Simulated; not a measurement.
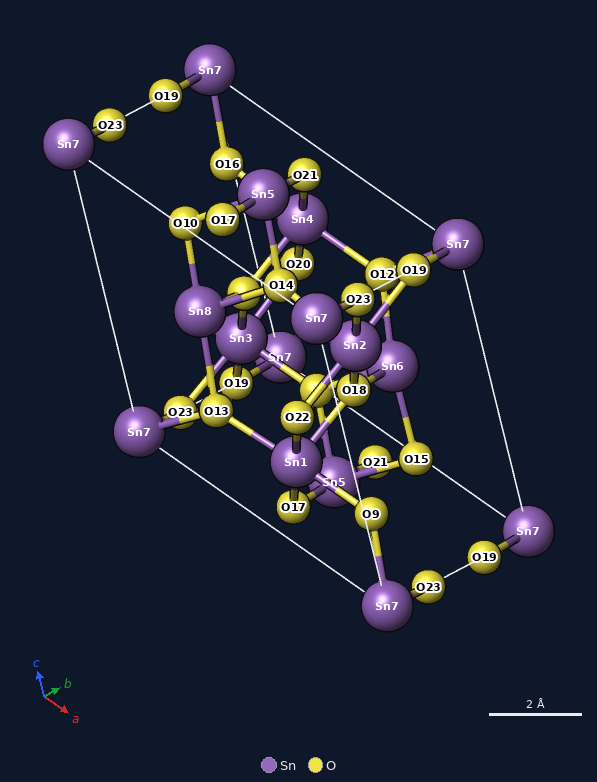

The starting structure (ball-and-stick view of the cell of the calculation, seen slightly off an axis; atoms are numbered from 1 in the order of the input). An atom can appear more than once, as a periodic image. Near neighbours in the periodic cell (some may lie outside the picture): Sn has 6 O at 1.98 to 2.22 Å; O has 3 Sn at 1.98 to 2.22 Å.

**Run report: SnO$_{2}$, geometry relaxation (part 1 of 2)**

System: SnO$_{2}$ (24 atoms in the cell).
Method: DFT PBE, scalar-relativistic, plane waves, PAW, no spin polarisation.

The structure derives from a Materials Project entry. It belongs to a series of runs on one base structure; here: the perfect supercell shaken and relaxed. Figures and captions count atoms from 1; the log counts them from 0 in places.

Log
```
Engine: dft, aarch64-unknown-linux-gnu
Pseudopotentials: kind: paw
Pseudopotential: Sn, paw, valence charge 14, recommended cutoff 420 eV (normal), Sn.paw
Pseudopotential: O, paw, valence charge 6, recommended cutoff 420 eV (normal), O.paw
Functional definition: PBE
  parameter kappa = 0.804
  parameter beta = 0.06672455060314922
  exchange = pbe_x(kappa = kappa, mu = beta*pi^2/3)
  correlation = pbe_c(beta = beta)
Crystal: 24 atoms, lattice volume = 301.819 Å³
Basis set: ecut = 420 eV, 5921 PW (Γ), exchange–correlation on 96×96×108 points (8 copies of the dense FFT grid, shifted against one another)
Bands: 128, of which v1, the nominal top of the filled ones, is band 104 counted from 1 (103 counted from 0)
Symmetry: 1 space group operations
Space group: P1 (ITA 1), of the structure as read, at distance tolerance 6.7e-5 Å
k-points: 14 of 27 (time reversal used)
Non-local potential: Sn, projectors of the file, l = 0: 2, l = 1: 2, l = 2: 2, l = 3: 2
Non-local potential: O, projectors of the file, l = 0: 2, l = 1: 2, l = 2: 1
PAW form: soft (Blöchl's): semilocal exchange-correlation on the pseudo side does not see the compensation charge
PAW one-centre angular grid: Sn, 590 points (default); XC on 64 Gauss nodes
PAW one-centre angular grid: O, 110 points (default); XC on 64 Gauss nodes
Initial density: superposition of atomic densities (neutral atoms: chi_scale 0, normalization atom), corrected by the library's trained network
Initial wavefunctions: pseudopotential atomic-orbital guess
Functional: x = pbe(κ = 0.804, μ = 0.2195149727645171), c = pbe(β = 0.06672455060314922)
SCF iter   1: F=—  HF=-57271.024566 eV  |F-HF|=—  |Δ(HF+E_count)|=         —  Δρ=1.49e-3  dr2=3.51e-3  ethr=1.77e-3  ⟨swp⟩=5.9  Hψ=7147  notcnv=0  defer=66
preconditioner: auto → Resta (q_TF=auto, 2.564 Å⁻¹)  ε∞=3.6  [insulator: Δε(μ)=0.592 eV  Ē_g=19.211 eV  σ=0.020 eV  W_gap=1.00  n_scr=84 (ndim 8)  ℏωp=30.8 eV  f_vac=0.037  D(μ)=0.00/eV (n_scr^D=0)  ε∞_Penn≈3.6]
SCF iter   2: F=—  HF=-57271.029359 eV  |F-HF|=—  |Δ(HF+E_count)|=   4.79e-3  Δρ=7.49e-4  dr2=7.75e-4  ethr=1.69e-6  ⟨swp⟩=2.8  Hψ=3772  notcnv=0  defer=213
SCF iter   3: F=—  HF=-57271.030211 eV  |F-HF|=—  |Δ(HF+E_count)|=   8.53e-4  Δρ=3.53e-4  dr2=2.13e-4  ethr=3.73e-7  ⟨swp⟩=2.0  Hψ=2227  notcnv=0  defer=213
SCF iter   4: F=—  HF=-57271.030517 eV  |F-HF|=—  |Δ(HF+E_count)|=   3.06e-4  Δρ=7.97e-5  dr2=1.89e-5  ethr=1.02e-7  ⟨swp⟩=2.0  Hψ=2261  notcnv=0  defer=213
iter 5 did not close the SCF: its close was put off for the readings that it lacked (scf_convergence_deferred on its scf_iter line)
SCF iter   5: F=-57271.030516 eV  HF=-57271.030522 eV  |F-HF|=6.62e-6  |Δ(HF+E_count)|=   4.98e-6  Δρ=6.35e-5  dr2=1.00e-5  ethr=9.10e-9  ⟨swp⟩=3.1  Hψ=3110  notcnv=0  defer=213
SCF iter   6: F=-57271.030522 eV  HF=-57271.030522 eV  |F-HF|=5.43e-7  |Δ(HF+E_count)|=   7.29e-7  Δρ=1.43e-5  dr2=3.77e-7  ethr=4.82e-9  ⟨swp⟩=10.4  Hψ=8378  notcnv=0
SCF 1 converged in 6 iterations: F = -57271.030522 eV  dr2 = 3.77e-7
  greatest PAW one-centre occupation: 0.996 electrons in one spin orbital (limit 2), on the Sn atom at site 4 (counted from 0), in its partial waves of l = 2
relax step   1: F+E_penalty+E_count = -57271.03052209 eV  Δ(F+E_penalty+E_count) = +0.000e0 eV  max|allowed force component| = 1.905e0 eV/Å  Δτ_max = 0.0000 Å  (6 SCF iters, dr2 threshold 2.25e-5 eV, accepted)
Initial density: handed on by an earlier stage of this run
Initial wavefunctions: those handed on with the density
iter 1 solved again at ethr=1.51e-4 eV; its pass at ethr=3.10e-3 eV (dr2=3.15e-1 eV) is discarded
SCF iter   1: F=—  HF=-57271.853618 eV  |F-HF|=—  |Δ(HF+E_count)|=         —  Δρ=1.59e-2  dr2=3.14e-1  ethr=1.51e-4  ⟨swp⟩=2.0  Hψ=6267  notcnv=0  defer=237
preconditioner: auto → Resta (q_TF=auto, 2.564 Å⁻¹)  ε∞=3.6  [insulator: Δε(μ)=0.682 eV  Ē_g=19.259 eV  σ=0.020 eV  W_gap=1.00  n_scr=84 (ndim 8)  ℏωp=30.8 eV  f_vac=0.036  D(μ)=0.00/eV (n_scr^D=0)  ε∞_Penn≈3.6]
SCF iter   2: F=—  HF=-57271.764684 eV  |F-HF|=—  |Δ(HF+E_count)|=   8.89e-2  Δρ=7.51e-3  dr2=7.60e-2  ethr=1.51e-4  ⟨swp⟩=2.0  Hψ=3044  notcnv=0  defer=237
SCF iter   3: F=—  HF=-57271.747004 eV  |F-HF|=—  |Δ(HF+E_count)|=   1.77e-2  Δρ=2.14e-3  dr2=1.21e-2  ethr=3.65e-5  ⟨swp⟩=2.0  Hψ=3085  notcnv=0  defer=237
SCF iter   4: F=—  HF=-57271.745316 eV  |F-HF|=—  |Δ(HF+E_count)|=   1.69e-3  Δρ=9.13e-4  dr2=2.71e-3  ethr=5.82e-6  ⟨swp⟩=2.1  Hψ=2535  notcnv=0  defer=237
SCF iter   5: F=—  HF=-57271.744923 eV  |F-HF|=—  |Δ(HF+E_count)|=   3.92e-4  Δρ=2.26e-4  dr2=2.22e-4  ethr=1.30e-6  ⟨swp⟩=2.0  Hψ=2196  notcnv=0  defer=237
SCF iter   6: F=—  HF=-57271.744965 eV  |F-HF|=—  |Δ(HF+E_count)|=   4.18e-5  Δρ=1.49e-4  dr2=5.80e-5  ethr=4.81e-8  ⟨swp⟩=12.6  Hψ=9662  notcnv=0
SCF iter   7: F=-57271.744964 eV  HF=-57271.744962 eV  |F-HF|=2.01e-6  |Δ(HF+E_count)|=   3.50e-6  Δρ=4.02e-5  dr2=4.43e-6  ethr=2.79e-8  ⟨swp⟩=6.1  Hψ=6014  notcnv=0
SCF 2 converged in 7 iterations: F = -57271.744964 eV  dr2 = 4.43e-6
  greatest PAW one-centre occupation: 0.996 electrons in one spin orbital (limit 2), on the Sn atom at site 1 (counted from 0), in its partial waves of l = 2
relax step   2: F+E_penalty+E_count = -57271.74496365 eV  Δ(F+E_penalty+E_count) = -7.144e-1 eV  max|allowed force component| = 1.195e0 eV/Å  Δτ_max = 0.1070 Å  (7 SCF iters, dr2 threshold 1.00e-4 eV, accepted)
SCF iter   1: F=—  HF=-57271.904950 eV  |F-HF|=—  |Δ(HF+E_count)|=         —  Δρ=7.59e-3  dr2=8.11e-2  ethr=2.88e-4  ⟨swp⟩=4.2  Hψ=4187  notcnv=0  defer=237
preconditioner: auto → Resta (q_TF=auto, 2.564 Å⁻¹)  ε∞=3.6  [insulator: Δε(μ)=0.682 eV  Ē_g=19.265 eV  σ=0.020 eV  W_gap=1.00  n_scr=84 (ndim 8)  ℏωp=30.8 eV  f_vac=0.036  D(μ)=0.00/eV (n_scr^D=0)  ε∞_Penn≈3.6]
SCF iter   2: F=—  HF=-57271.876562 eV  |F-HF|=—  |Δ(HF+E_count)|=   2.84e-2  Δρ=3.29e-3  dr2=1.42e-2  ethr=3.90e-5  ⟨swp⟩=2.3  Hψ=3642  notcnv=0  defer=237
SCF iter   3: F=—  HF=-57271.873542 eV  |F-HF|=—  |Δ(HF+E_count)|=   3.02e-3  Δρ=8.95e-4  dr2=1.70e-3  ethr=6.85e-6  ⟨swp⟩=2.0  Hψ=3110  notcnv=0  defer=237
SCF iter   4: F=—  HF=-57271.873592 eV  |F-HF|=—  |Δ(HF+E_count)|=   4.97e-5  Δρ=4.75e-4  dr2=6.85e-4  ethr=8.15e-7  ⟨swp⟩=2.1  Hψ=2439  notcnv=0  defer=237
SCF iter   5: F=-57271.873492 eV  HF=-57271.873493 eV  |F-HF|=8.79e-7  |Δ(HF+E_count)|=   9.95e-5  Δρ=9.53e-5  dr2=2.78e-5  ethr=4.29e-8  ⟨swp⟩=13.0  Hψ=9405  notcnv=0
SCF 3 converged in 5 iterations: F = -57271.873492 eV  dr2 = 2.78e-5
  greatest PAW one-centre occupation: 0.996 electrons in one spin orbital (limit 2), on the Sn atom at site 2 (counted from 0), in its partial waves of l = 2
relax step   3: F+E_penalty+E_count = -57271.87349174 eV  Δ(F+E_penalty+E_count) = -1.285e-1 eV  max|allowed force component| = 9.901e-3 eV/Å  Δτ_max = 0.0518 Å  (5 SCF iters, dr2 threshold 8.93e-5 eV, accepted)
iter 1 solved again at ethr=1.34e-8 eV; its pass at ethr=3.10e-3 eV (dr2=2.78e-5 eV) is discarded
SCF iter   1: F=—  HF=-57271.873447 eV  |F-HF|=—  |Δ(HF+E_count)|=         —  Δρ=9.54e-5  dr2=2.78e-5  ethr=1.34e-8  ⟨swp⟩=1.0  Hψ=4256  notcnv=0
preconditioner: auto → Resta (q_TF=auto, 2.564 Å⁻¹)  ε∞=3.6  [insulator: Δε(μ)=0.681 eV  Ē_g=19.257 eV  σ=0.020 eV  W_gap=1.00  n_scr=84 (ndim 8)  ℏωp=30.8 eV  f_vac=0.036  D(μ)=0.00/eV (n_scr^D=0)  ε∞_Penn≈3.6]
SCF iter   2: F=—  HF=-57271.873495 eV  |F-HF|=—  |Δ(HF+E_count)|=   4.76e-5  Δρ=5.26e-5  dr2=1.02e-5  ethr=1.34e-8  ⟨swp⟩=2.7  Hψ=2359  notcnv=0
SCF iter   3: F=—  HF=-57271.873499 eV  |F-HF|=—  |Δ(HF+E_count)|=   4.50e-6  Δρ=4.42e-5  dr2=5.26e-6  ethr=4.91e-9  ⟨swp⟩=2.6  Hψ=2919  notcnv=0
SCF iter   4: F=—  HF=-57271.873499 eV  |F-HF|=—  |Δ(HF+E_count)|=   2.35e-7  Δρ=7.51e-6  dr2=1.76e-7  ethr=2.53e-9  ⟨swp⟩=2.0  Hψ=2233  notcnv=0
SCF iter   5: F=-57271.873499 eV  HF=-57271.873499 eV  |F-HF|=4.53e-8  |Δ(HF+E_count)|=   1.14e-7  Δρ=4.69e-6  dr2=5.77e-8  ethr=4.81e-11  ⟨swp⟩=7.2  Hψ=6828  notcnv=0
SCF 4 converged in 5 iterations: F = -57271.873499 eV  dr2 = 5.77e-8
relax step   4: F+E_penalty+E_count = -57271.87349938 eV  Δ(F+E_penalty+E_count) = -7.641e-6 eV  max|allowed force component| = 9.281e-3 eV/Å  Δτ_max = 0.0000 Å  (5 SCF iters, accepted)
```

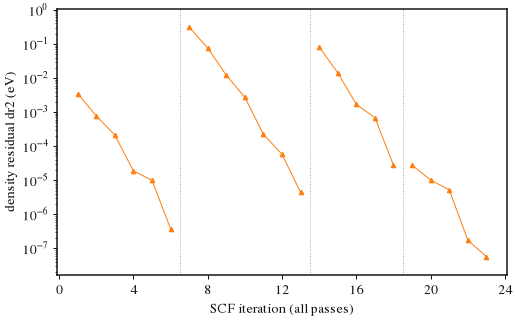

Convergence of the self-consistent field: density residual dr2 against the SCF iteration. The dotted lines part the SCF passes of the relaxation: geometry steps, rejected trials and re-solves on a re-selected basis. The passes take 6, 7, 5 and 5 iterations.

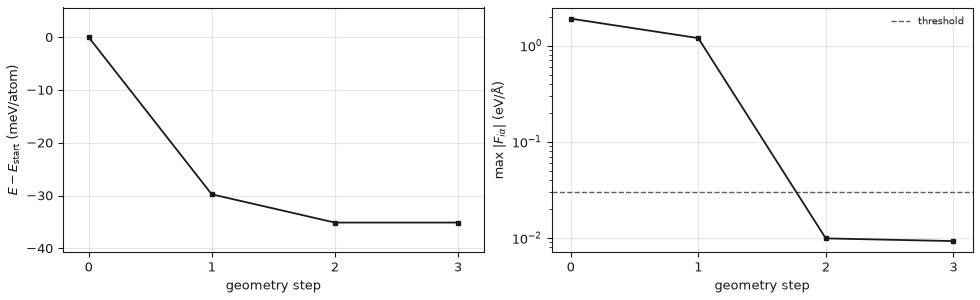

Progress of the relaxation, step by step (the first geometry is step 0 here and step 1 in the log).

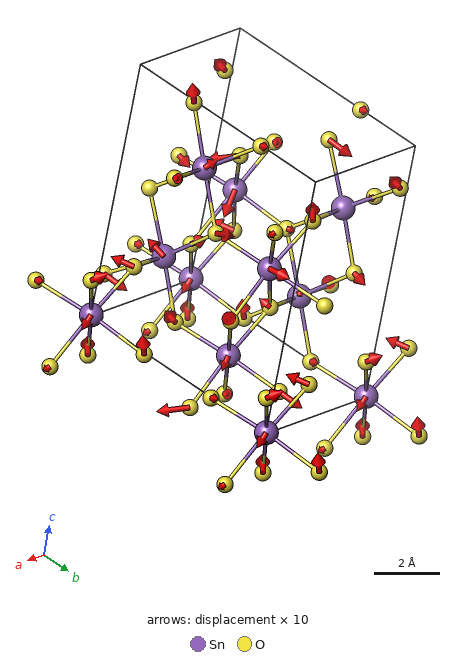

The starting structure with the displacements as red arrows, magnified 10 times (ball-and-stick view of the cell of the calculation, with bonded neighbours outside it, seen slightly off an axis). The largest move is that of O14, 0.11 Å. By element the largest moves are O 0.11 Å, Sn 0.10 Å. The cell doesn't change. Distances before and after: Sn8–O13 2.223 → 2.089 Å, Sn8–O10 1.976 → 2.089 Å, Sn1–O21 2.192 → 2.090 Å, Sn5–O21 2.009 → 2.093 Å. Among the angles that change: O12–Sn6–O15 171.5° → 180.0°, O18–Sn1–O21 173.2° → 179.9°, O9–Sn8–O14 173.8° → 180.0°. The space group (tolerance 0.01 Å) goes from P1 (No. 1) to P4_2/mnm (No. 136). After 3 geometry steps the energy has fallen by 35.1 meV per atom. Largest force component: 1.9 eV/Å at the start, 0.0093 eV/Å at the end. (Atoms are counted from 1 in the order of the input.)

```
SCF converged after 5 iterations
Free energy (F): -57271.873499 eV
Harris-Foulkes:  -57271.873499 eV  (|F-HF|=4.53e-8)
Internal energy: -57271.873499 eV  (E = F + TS)
E sigma→0 (E₀):  -57271.873499 eV
Fermi energy:    9.084280 eV
--- Per-component energies (eV) ---
  E_band       = -618.586320
  E_kinetic    = 4311.994784
  E_local      = -11853.180367  (includes V_loc(G=0)·N_el)
  E_nonlocal   = 535.377953
  E_hartree    = 6095.449297
  E_xc         = -4212.929985
  E_vxc        = -2246.585769  (∫ρ·V_xc dr)
  E_paw        = -35713.492790  (= ΣΔE_a)
  E_vpaw       = -3557.128359  (= ΣTr[D̂ρ^β])
  E_aug_tail   = 0.039455  (compensation charges beyond the density's cutoff)
  E_ewald      = -16435.131846
  E_smearing   = -0.000000  (= −TS)
  E_closure    = 0.000000  (closes the sum)
  Σ components = -57271.873499   (vs F -57271.873499, Δ=0.00e0)
--- Forces (eV/Å), atoms counted from 1 ---
  atom   1  Sn     0.00527712     0.00439130    -0.00271327
  atom   2  Sn    -0.00734794    -0.00324743    -0.00084348
  atom   3  Sn    -0.00015888     0.00501281    -0.00021600
  atom   4  Sn    -0.00332983    -0.00187318     0.00352290
  atom   5  Sn     0.00469681    -0.00128952     0.00928227
  atom   6  Sn    -0.00436452     0.00170894    -0.00657389
  atom   7  Sn    -0.00170378    -0.00111485     0.00891210
  atom   8  Sn    -0.00306425     0.00559427     0.00654795
  atom   9  O     -0.00223880     0.00359824    -0.00238130
  atom  10  O     -0.00266446     0.00092499    -0.00406402
  atom  11  O     -0.00259403    -0.00368308    -0.00208768
  atom  12  O      0.00039427     0.00013672    -0.00474518
  atom  13  O      0.00395548    -0.00144997    -0.00420153
  atom  14  O      0.00508886     0.00032756    -0.00059842
  atom  15  O      0.00037936    -0.00105022     0.00090136
  atom  16  O      0.00250380    -0.00147839    -0.00378361
  atom  17  O      0.00322858     0.00164736    -0.00216899
  atom  18  O     -0.00135659    -0.00092497    -0.00081570
  atom  19  O      0.00176076     0.00230222    -0.00222657
  atom  20  O      0.00006986    -0.00083689     0.00273694
  atom  21  O      0.00199363    -0.00368580     0.00387105
  atom  22  O      0.00265389     0.00416336    -0.00033444
  atom  23  O     -0.00140278    -0.00190744    -0.00043765
  atom  24  O     -0.00173591    -0.00729903     0.00245092
  max |Σ_I F_I| component: 4.07e-5 eV/Å
--- Band table (eV; the first three rows and the last of 14) ---
  k-point 0: bands = ["-12.2965", "-12.0797", "-12.0797", "-11.8474", "-11.8473", "-11.8470", "-11.8468", "-11.7927", "-11.7925", "-11.7922", "-11.7921", "-11.6541", "-11.6538", "-11.6386", "-11.4386", "-11.4127", "-11.4126", "-11.3400", "-11.3387", "-11.3385", "-11.3382", "-11.3382", "-11.3136", "-11.3045", "-11.3044", "-11.2662", "-11.2661", "-11.2659", "-11.2657", "-11.2634", "-11.2634", "-11.2633", "-11.2632", "-11.2630", "-11.2629", "-11.2447", "-11.2210", "-11.2209", "-11.2126", "-11.2125", "-9.9079", "-8.3451", "-8.3443", "-8.2532", "-8.2526", "-8.2520", "-8.2515", "-8.1968", "-8.1964", "-7.6181", "-7.6174", "-7.6173", "-7.6168", "-6.9133", "-6.9131", "-6.6793", "0.7849", "1.7087", "1.7097", "2.0228", "2.0235", "2.0236", "2.0244", "4.6797", "4.6797", "4.8506", "4.8523", "4.9735", "5.0471", "5.0474", "5.0789", "5.0790", "5.0798", "5.0799", "5.6198", "5.6206", "5.6210", "5.6216", "5.8425", "6.1277", "6.1281", "6.1284", "6.1289", "6.1772", "6.1773", "6.7647", "6.7769", "7.2218", "7.2222", "7.4940", "7.4944", "7.5646", "7.5646", "7.8991", "7.8994", "7.8997", "7.9000", "7.9284", "7.9290", "7.9294", "7.9300", "8.0077", "8.0080", "8.7440", "9.4246", "13.3282", "13.3290", "13.3292", "13.3295", "14.3428", "14.3434", "14.4489", "14.8227", "14.8230", "17.1648", "17.1654", "17.1673", "17.1681", "18.1168", "18.1176", "18.8850", "18.8875", "18.8881", "18.8895", "18.8900", "18.9692", "19.0636", "19.0637"]
  k-point 1: bands = ["-12.1836", "-12.0533", "-12.0532", "-12.0274", "-12.0273", "-11.9396", "-11.9396", "-11.9191", "-11.6890", "-11.6887", "-11.6111", "-11.6110", "-11.5259", "-11.4835", "-11.4712", "-11.4711", "-11.4069", "-11.4068", "-11.3973", "-11.3551", "-11.3050", "-11.3007", "-11.3006", "-11.2979", "-11.2845", "-11.2834", "-11.2833", "-11.2773", "-11.2724", "-11.2723", "-11.2597", "-11.2596", "-11.2502", "-11.2454", "-11.2394", "-11.2393", "-11.2361", "-11.2360", "-11.2206", "-11.2204", "-9.7535", "-9.2243", "-8.2934", "-8.2932", "-8.2036", "-8.2032", "-8.2027", "-8.2023", "-7.8534", "-7.8531", "-7.4452", "-7.2197", "-7.2195", "-7.0675", "-7.0673", "-6.8636", "0.7904", "0.9669", "1.1383", "1.1391", "3.0497", "3.0501", "3.2045", "4.1188", "4.1190", "4.6405", "4.7611", "5.0678", "5.0686", "5.0816", "5.0831", "5.1841", "5.1841", "5.2335", "5.8124", "5.8264", "5.8279", "5.8952", "5.8955", "6.0168", "6.1320", "6.1324", "6.2954", "6.2956", "6.5101", "6.5144", "6.5219", "6.5223", "6.6421", "6.6425", "7.6119", "7.6122", "7.7993", "7.7996", "7.8597", "7.8599", "7.8971", "7.8971", "7.9611", "7.9612", "7.9724", "8.0157", "8.0158", "8.5363", "10.9654", "12.9627", "13.1030", "13.1033", "13.1596", "13.1599", "14.8820", "15.0897", "15.8608", "15.8610", "16.1061", "16.1073", "17.2725", "17.4179", "17.4193", "17.6472", "17.7757", "17.7759", "19.1906", "19.1917", "19.1943", "19.1957", "19.3138", "19.3142"]
```

Time and hardware: the PBE relaxation behind this (24 atoms in its input) took 51 s on 8 threads of Arm Neoverse V1, with a peak memory of 1.8 GiB. The command was `dft run input.yaml --threads 8 --pin off --max-ram 16384MiB --backend cpu --events-out ev --progress --plain --runs-dir out`. The host was shared, and the program was a development build.
